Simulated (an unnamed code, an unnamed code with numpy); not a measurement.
# CSO: Seebeck coefficient, 600 K against p-type doping, fitted and tested on a withheld row

System: CSO, 1 C, 1 S and 1 O in the cell, space group Cm. Cell as run: a = 4.273, b = 4.273, c = 4.209 Å, angles 99.6, 99.6, 100.2°, 3 atoms. From the study “Carriers in CSO”.

Method: DFT PBEsol, scalar-relativistic, plane waves, PAW; PAW set soft_1 (unnamed code). Settings shared by all rows: cutoff 420 eV. A second conduction valley lies only 0.005 eV higher, about kT at 300 K or less and within the error of the functional, so it shares the electrons and the place of the minimum is not settled. At 300 K and 1e18 cm⁻³ the electrons give a Lorenz number of 2.16e-8 V²/K², against 1.86e-8 for one parabolic band: non-parabolic or further bands raise it, and so does an edge that the interpolation resolves poorly, so the value is rough. Semilocal functionals usually give gaps that are too small, and light masses that are too light along with them.

Boltzmann transport in rigid bands with a constant relaxation time, without phonon drag. Mean of the diagonal.

Results; the value marked ? is withheld:

```
p-type doping (cm⁻³)  Seebeck coefficient, 600 K (μV/K)
            1.000e17                                  ?
            1.000e18                              878.9
            3.000e18                              784.3
            1.000e19                              680.5
            3.000e19                              585.9
            1.000e20                              482.2
            3.000e20                              387.8
            1.000e21                              285.0
```

What Seebeck coefficient, 600 K should the row at p-type doping = 1.000e17 cm⁻³ hold? Fit a suitable law to the other rows.

**Law.** For a non-degenerate semiconductor the Seebeck coefficient moves by (k/e) ln 10 = 198 μV/K for each decade of carriers, a straight line in log10 n. Only rows with |S| over 200 μV/K (a picked bound, near the onset of degeneracy) and past any maximum of |S| are used. In symbols, S = c0 + c1 log10 n, with Seebeck coefficient, 600 K in μV/K.

**Fit.** Least squares on 7 rows: the means are 19.4901 for log10 n and 583.514 for the value; the sums about the means are Sxx = 7.00091 and Sxy = -1386.67. So c1 = Sxy/Sxx = -198.07 and c0 = 583.514 − c1 × 19.4901 = 4443.93.

```
p-type doping (cm⁻³)  log10 n  computed     fit  computed − fit
            1.000e18       18     878.9  878.67            0.23
            3.000e18   18.477     784.3  784.19            0.11
            1.000e19       19     680.5  680.60           -0.10
            3.000e19   19.477     585.9  586.12           -0.22
            1.000e20       20     482.2  482.53           -0.33
            3.000e20   20.477     387.8  388.05           -0.25
            1.000e21       21     285.0  284.46            0.54
```

The slope is -198 μV/K a decade, 100 % of the non-degenerate 198.

**Prediction.** At p-type doping = 1.000e17 cm⁻³, log10 n = 17, so the law predicts 1076.74 μV/K. The computed value is 1077.3 μV/K, 0.56 above the prediction (0.1 % of it). The row lies beyond the fitted rows, so this is an extrapolation. The miss is 1.9 times the rms residual of the fit, 0.29.

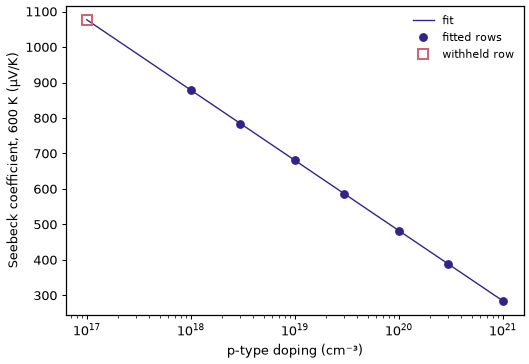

The rows, the fitted law and the withheld row.

Wall times in the study that this comes from, which may hold more runs than are used here (unnamed code, PBEsol, CSO, 3 atoms, cutoff 420 eV), all on 4 threads of Arm Neoverse V1, shared host:

| run | k-mesh | dense mesh | runs | wall time |
| --- | --- | --- | --- | --- |
| SCF | 4×4×4 | – | 1 | 1.5 s |
| cell relaxation | 6×6×6 | – | 3 | 15 to 28 s each |
| SCF, dense-mesh levels and bands, from a saved state | 6×6×6 | 10×10×10 | 1 | 8.6 s |
| SCF and states at listed k-points, from a saved state | 6×6×6 | – | 3 | 3 to 7.7 s each |

Each time is that of one step. Some steps read the files of earlier runs, which need not all be listed here.

[Launcher and loader lines and one remark on files are left out of these logs.]

[Logs are printed without paths, hosts, clocks, repeated set-up lines and the standing remarks that a program may print on its own settings, such as how far it seeks lower states.]

[Hosts, paths, dates, database ids (printed as entryN), source tags and the programs' standing remarks are cut or masked in the printed files.]
